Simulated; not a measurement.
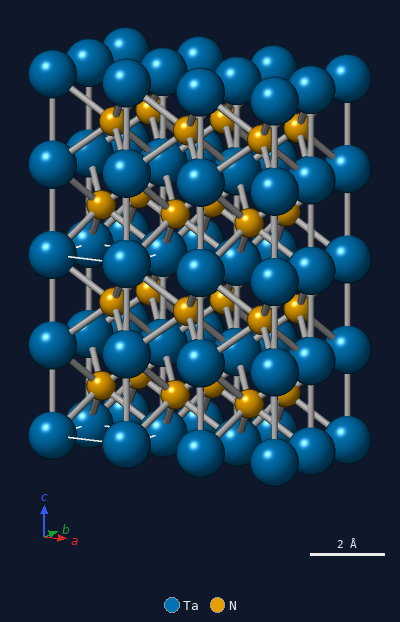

Fig. 1: The structure (ball-and-stick view of the cell of the calculation, repeated 3 × 2 × 2, seen slightly off an axis). Near neighbours in the crystal (not all of them lie inside the picture): Ta has 6 N at 2.15 Å and 2 Ta at 2.46 Å; N has 6 Ta at 2.15 Å.

## Run report: TaN, single-point calculation

- system: TaN (P6₃/mmc, 4 atoms in the cell)
- method: DFT PBE, scalar-relativistic, plane waves, PAW, spin-polarised

The structure derives from an entry of the Crystallography Open Database.

### The input
```yaml
crystal:
  lattice:
    - [3.0480018421, 0.0, 0.0]
    - [-1.5240009211, 2.639647026, 0.0]
    - [0.0, 0.0, 4.9179997798]
  atoms:
    - { symbol: Ta, position: [0.0, 0.0, 0.0], spin: 2.0 }
    - { symbol: Ta, position: [0.0, 0.0, 0.5], spin: 2.0 }
    - { symbol: "N", position: [0.3333333333, 0.6666666667, 0.25] }
    - { symbol: "N", position: [0.6666666667, 0.3333333333, 0.75] }
basis:
  ecutwfc: 420
  ecutrho_ratio: 4
kpoints:
  mp_grid: { grid: [12, 12, 8] }
hamiltonian:
  xc: pbe
scf:
  occupations: { method: gaussian, width: 0.05 }
output:
  forces: true
  stress: true
  eigenvalues: true
  populations: true
magnetization:
  spin_polarized: true
```

Hardware: 4 threads of Arm Neoverse V1, 24 GiB of memory available, shared host.

Launched with:
```bash
dft run input.yaml --threads 4 --pin off --max-ram 9216MiB --backend cpu --events-out ev --progress --plain --runs-dir out
```

### Output
```
Engine: dft, aarch64-unknown-linux-gnu
Pseudopotentials: kind: paw
Pseudopotential: Ta, paw, valence charge 13, recommended cutoff 420 eV (normal), Ta.paw
Pseudopotential: N, paw, valence charge 5, recommended cutoff 420 eV (normal), N.paw
Functional definition: PBE
  parameter kappa = 0.804
  parameter beta = 0.06672455060314922
  exchange = pbe_x(kappa = kappa, mu = beta*pi^2/3)
  correlation = pbe_c(beta = beta)
Crystal: 4 atoms, lattice volume = 39.568 Å³
Basis set: ecut = 420 eV, 785 PW (Γ), exchange–correlation on 48×48×72 points (8 copies of the dense FFT grid, shifted against one another)
Bands: 24, of which v1, the nominal top of the filled ones, is band 18 counted from 1 (17 counted from 0)
Symmetry: 24 space group operations
Space group: P63/mmc (ITA 194), of the structure as read, at distance tolerance 3.4e-5 Å
Magnetic group: BNS 194.263 (UNI 1493), of the structure as read, at distance tolerance 3.4e-5 Å
k-points: 95 of 1152
Non-local potential: Ta, projectors of the file, l = 0: 3, l = 1: 2, l = 2: 2, l = 3: 1
Non-local potential: N, projectors of the file, l = 0: 2, l = 1: 2, l = 2: 1
PAW form: soft (Blöchl's): semilocal exchange-correlation on the pseudo side does not see the compensation charge
PAW one-centre angular grid: Ta, 590 points (default); XC on 64 Gauss nodes
PAW one-centre angular grid: N, 110 points (default); XC on 64 Gauss nodes
Initial density: superposition of atomic densities (chi_scale 0.1, normalization cell, long waves kept (reshape's long-wave potential 0.00 eV rms))
Starting moments: Σ|m| = 4 μB on 2 of 4 sites
Initial wavefunctions: pseudopotential atomic-orbital guess
Functional: x = pbe(κ = 0.804, μ = 0.2195149727645171), c = pbe(β = 0.06672455060314922)
SCF iter   1: F=—  HF=-20633.400594 eV  |F-HF|=—  |Δ(HF+E_count)|=         —  Δρ=6.51e-2 (↑6.51e-2 ↓6.35e-2)  dr2=2.07e0  dr2_m=1.03e0  M=0.535 μB ∫|m|=0.697 μB  β_m=0.30  ethr=3.10e-3  ⟨swp⟩=6.0  Hψ=20928  notcnv=0
Mixer restart at iter 1: flushing history
preconditioner: auto → Kerker (q_TF=auto, 2.686 Å⁻¹)  [metal: Δε(μ)=0.003 eV  Ē_g=11.631 eV  σ=0.050 eV  W_gap=0.04  n_scr=10 (ndim 8)  ℏωp=26.4 eV  f_vac=0.000  D(μ)=2.02/eV (n_scr^D=22)]
spin=Collinear: Kerker preconditioning applied to the charge; magnetization (m = ρ↑ − ρ↓) channel mixes plain (no charge-response kernel on spin).
SCF iter   2: F=—  HF=-20633.171643 eV  |F-HF|=—  |Δ(HF+E_count)|=   2.29e-1  Δρ=4.58e-2 (↑4.52e-2 ↓4.58e-2)  dr2=8.05e-1  dr2_m=5.50e-1  M=0.421 μB ∫|m|=0.557 μB  β_m=0.59  ethr=3.10e-3  ⟨swp⟩=2.0  Hψ=6761  notcnv=0  defer=222
SCF iter   3: F=—  HF=-20633.496806 eV  |F-HF|=—  |Δ(HF+E_count)|=   3.25e-1  Δρ=1.27e-2 (↑1.02e-2 ↓1.27e-2)  dr2=8.52e-2  dr2_m=2.92e-2  M=0.121 μB ∫|m|=0.184 μB  β_m=0.74  ethr=2.24e-3  ⟨swp⟩=2.4  Hψ=7265  notcnv=0  defer=258
SCF iter   4: F=—  HF=-20633.496734 eV  |F-HF|=—  |Δ(HF+E_count)|=   7.21e-5  Δρ=2.43e-3 (↑2.43e-3 ↓1.70e-3)  dr2=4.61e-3  dr2_m=5.33e-4  M=0.008 μB ∫|m|=0.026 μB  β_m=0.87  ethr=2.37e-4  ⟨swp⟩=2.4  Hψ=8586  notcnv=0  defer=247
SCF iter   5: F=—  HF=-20633.501334 eV  |F-HF|=—  |Δ(HF+E_count)|=   4.60e-3  Δρ=4.01e-4 (↑4.01e-4 ↓3.99e-4)  dr2=1.89e-4  dr2_m=7.08e-6  M=0.000 μB ∫|m|=0.003 μB  β_m=0.93  ethr=1.28e-5  ⟨swp⟩=2.2  Hψ=7305  notcnv=0  defer=246
SCF iter   6: F=—  HF=-20633.501375 eV  |F-HF|=—  |Δ(HF+E_count)|=   4.09e-5  Δρ=1.17e-4 (↑1.11e-4 ↓1.17e-4)  dr2=1.85e-5  dr2_m=8.30e-8  M=-0.000 μB ∫|m|=0.000 μB  β_m=0.97  ethr=5.26e-7  ⟨swp⟩=1.8  Hψ=5930  notcnv=0  defer=246
SCF iter   7: F=—  HF=-20633.501385 eV  |F-HF|=—  |Δ(HF+E_count)|=   1.03e-5  Δρ=2.25e-5 (↑2.25e-5 ↓2.24e-5)  dr2=4.32e-7  dr2_m=4.31e-8  M=-0.000 μB ∫|m|=0.000 μB  β_m=0.98  ethr=5.14e-8  ⟨swp⟩=2.0  Hψ=6213  notcnv=0  defer=246
SCF iter   8: F=—  HF=-20633.501386 eV  |F-HF|=—  |Δ(HF+E_count)|=   1.63e-7  Δρ=4.96e-6 (↑4.96e-6 ↓3.51e-6)  dr2=1.07e-8  dr2_m=3.57e-9  M=-0.000 μB ∫|m|=0.000 μB  β_m=0.99  ethr=1.20e-9  ⟨swp⟩=2.1  Hψ=6758  notcnv=0  defer=246
SCF iter   9: F=—  HF=-20633.501386 eV  |F-HF|=—  |Δ(HF+E_count)|=   8.71e-9  Δρ=8.12e-7 (↑7.44e-7 ↓8.12e-7)  dr2=4.87e-10  dr2_m=4.35e-11  M=-0.000 μB ∫|m|=0.000 μB  β_m=1.00  ethr=2.96e-11  ⟨swp⟩=2.4  Hψ=7438  notcnv=0  defer=246
SCF iter  10: F=-20633.501386 eV  HF=-20633.501386 eV  |F-HF|=3.64e-12  |Δ(HF+E_count)|=  1.35e-10  Δρ=1.05e-7 (↑1.03e-7 ↓1.05e-7)  dr2=8.81e-12  dr2_m=3.90e-13  M=0.000 μB ∫|m|=0.000 μB  ethr=1.35e-12  ⟨swp⟩=5.6  Hψ=15675  notcnv=0
SCF 1 converged in 10 iterations: F = -20633.501386 eV  dr2 = 8.81e-12
  greatest PAW one-centre occupation: 0.999 electrons in one spin orbital (limit 2), on the Ta atom at site 1 (counted from 0), in its partial waves of l = 0
```

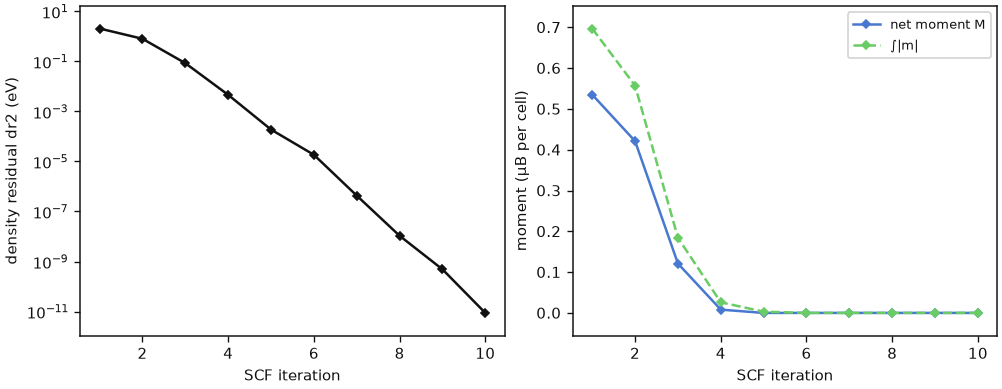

Fig. 2: Convergence of the self-consistent field: density residual dr2 and magnetic moment against the SCF iteration. The residual falls at every step. The net moment goes from 0.5 to 0.0 μB per cell, and ∫|m| falls to zero.

```
the search or the solves at the SCF's close seem to have found levels that the self-consistency loop had missed (the run counts 2). By its estimate they hold under 1e-12 electrons; where the run keeps them, the occupations were computed again with them
WARN: the starting moments were not kept: the SCF closed with an absolute magnetisation of 1.2e-6 μB, where they sum to 4 μB in size (2 sites). That is at most 0.1 of that sum. Measured as dr2_m measures the in/out step, that magnetisation stands 1.4e-13 eV from none, at or under the dr2_threshold of 1.0e-7 eV: it is no larger than a step whose dr2_m would equal this threshold. The system may hold no moment; this SCF shows only that its start led to no more than that. To try another start: raise the starting moments (crystal.atoms[].spin, magnetization.per_species, magnetization.initial_magnetization, or on a non-collinear deck that types none of these the spinor_matrix: blocks that start its atoms; where the total moment is fixed, keep their sum and leave initial_magnetization as it is; typed ones take the place of any that the run laid by itself, positive ones on a crystal's lanthanoids without a Hubbard term where scf.initial_density.shell_occupations: [] is typed) or, if the notice of its spin-set hold's release reads "site moments contracting" or "site moments show no strong build", lengthen the hold (scf.mixing.spin_hold: { on: { confirm: 4 } }). Each may lead to a state that holds a moment. A second SCF, from the converged charge density, with the starting moments and any scf.initial_density.shell_occupations laid on it anew, would have followed, and was not run: the deck does not ask for one (magnetization.retry_lost_moments is false, the default). To let it run, set magnetization.retry_lost_moments: true and run the deck again, where that key's refused combinations let it; where memory then withholds it, that run's warning says so.
SCF converged after 10 iterations
Magnetization: 0.0000 μB (18.0000 up, 18.0000 down)
Absolute magnetization: 0.0000 μB (∫|ρ↑−ρ↓|, with the PAW one-centre terms)
Spin contamination: 0.0000 ħ² per cell (⟨S²⟩ above its minimum at these occupations)
Per-site moments (μB) at R_I (Å): [(2.4154006316036874e-7, 0.8855253722253731), (2.4154006315149575e-7, 0.8855253722253731), (3.707847336110544e-8, 0.8855253722253731), (3.707847330815332e-8, 0.8855253722253731)]
Free energy (F): -20633.501386 eV
Harris-Foulkes:  -20633.501386 eV  (|F-HF|=3.64e-12)
Internal energy: -20633.498660 eV  (E = F + TS)
E sigma→0 (E₀):  -20633.500023 eV
Entropy (-TS):   -0.002725 eV (-0.681 meV/atom)
Fermi energy:    22.957719 eV
--- Per-component energies (eV) ---
  E_band       = -33.043317
  E_kinetic    = 1021.827065
  E_local      = -1150.179980  (includes V_loc(G=0)·N_el)
  E_nonlocal   = 125.249273
  E_hartree    = 405.846247
  E_xc         = -565.394864
  E_vxc        = -572.035729  (∫ρ·V_xc dr)
  E_paw        = -17052.221796  (= ΣΔE_a)
  E_vpaw       = -269.596978  (= ΣTr[D̂ρ^β])
  E_aug_tail   = 0.000548  (compensation charges beyond the density's cutoff)
  E_ewald      = -3418.625153
  E_smearing   = -0.002725  (= −TS)
  E_closure    = 0.000000  (closes the sum)
  Σ components = -20633.501386   (vs F -20633.501386, Δ=0.00e0)
--- Forces (eV/Å), atoms counted from 1 ---
  atom   1  Ta     0.00000000    -0.00000000     0.00000000
  atom   2  Ta     0.00000000    -0.00000000     0.00000000
  atom   3  N      0.00000000    -0.00000000     0.00000000
  atom   4  N     -0.00000000     0.00000000     0.00000000
  max |Σ_I F_I| component: 3.70e-17 eV/Å
--- Stress (GPa, compression-positive) ---
       31.187225      -0.000000       0.000000
       -0.000000      31.187225       0.000000
        0.000000       0.000000     116.286721
  P = ⅓ Tr σ = 59.5537 GPa (595.537 kbar)
--- Band table (eV; the first three rows and the last of 190) ---
  k-point 0 ↑: bands = ["-45.9093", "-45.6039", "-14.2013", "-12.3432", "-12.3432", "-11.9680", "-11.9680", "-11.1506", "3.9843", "7.3548", "12.8327", "15.0641", "15.0641", "17.6824", "19.3131", "19.3131", "19.3322", "21.1089", "21.1089", "22.3417", "22.3417", "25.7523", "27.2956", "28.0125"]
  k-point 1 ↑: bands = ["-45.8978", "-45.6157", "-14.1024", "-12.3295", "-12.3295", "-11.9829", "-11.9829", "-11.2901", "4.0975", "7.1687", "13.0796", "15.1646", "15.1646", "17.6875", "18.9372", "18.9372", "19.3738", "21.2414", "21.2414", "22.7226", "22.7226", "26.0232", "27.1989", "27.6476"]
  k-point 2 ↑: bands = ["-45.8653", "-45.6493", "-13.8152", "-12.2902", "-12.2902", "-12.0251", "-12.0251", "-11.6740", "4.4162", "6.6975", "13.7279", "15.4606", "15.4606", "17.3449", "18.1607", "18.1607", "19.9363", "21.6301", "21.6301", "23.3903", "23.3903", "26.5237", "26.7098", "26.9737"]
  k-point 94 ↓: bands = ["-45.6999", "-45.6999", "-12.7505", "-12.7505", "-12.7086", "-12.7086", "-12.6055", "-12.6055", "6.2995", "6.2995", "14.5830", "14.5830", "16.0883", "16.0883", "16.8175", "16.8175", "22.5322", "22.5322", "24.2615", "24.2615", "25.4853", "25.4853", "27.9527", "27.9527"]
--- Löwdin populations: 4 sites ---
  site symbol       q [e]    m [muB]
     0     Ta     12.2577     0.0000
     1     Ta     12.2577     0.0000
     2      N      5.6722     0.0000
     3      N      5.6722     0.0000
  spilling = 0.003892 (of n_electrons = 36.000000)
```

### File populations.tsv
```
# site	symbol	l	j	q_up	q_dn
# orbitals = lowdin
# n_electrons = 36.000000
# spilling = 0.003892
0	Ta	0_5S	-	0.964073	0.964073
0	Ta	0_6S	-	0.244213	0.244213
0	Ta	1_5P	-	2.984815	2.984815
0	Ta	2_5D	-	1.935770	1.935770
1	Ta	0_5S	-	0.964073	0.964073
1	Ta	0_6S	-	0.244213	0.244213
1	Ta	1_5P	-	2.984815	2.984815
1	Ta	2_5D	-	1.935770	1.935770
2	N	0_2S	-	0.719253	0.719253
2	N	1_2P	-	2.116846	2.116846
3	N	0_2S	-	0.719253	0.719253
3	N	1_2P	-	2.116846	2.116846
```

### Key numbers

| quantity | value |
| --- | --- |
| outcome | converged |
| space group (tolerance 0.01 Å) | P6₃/mmc (194) |
| electrons treated | 36 |
| free energy | −20633.5014 eV |
| Fermi energy | 22.958 eV |
| gap on the k-point mesh | none (metallic) |
| net moment of the cell | 0.00 μB |
| integrated absolute moment | 0.00 μB |
| pressure | 59.55 GPa |
| largest force (length of the vector) | under 0.001 eV/Å |
| wall time | 5.1 s (CPU time 17 s) |
| peak memory | 0.45 GiB |

### Notes

The program warns: some starting moments were not kept. Spin–orbit coupling is left out, which matters for Ta.
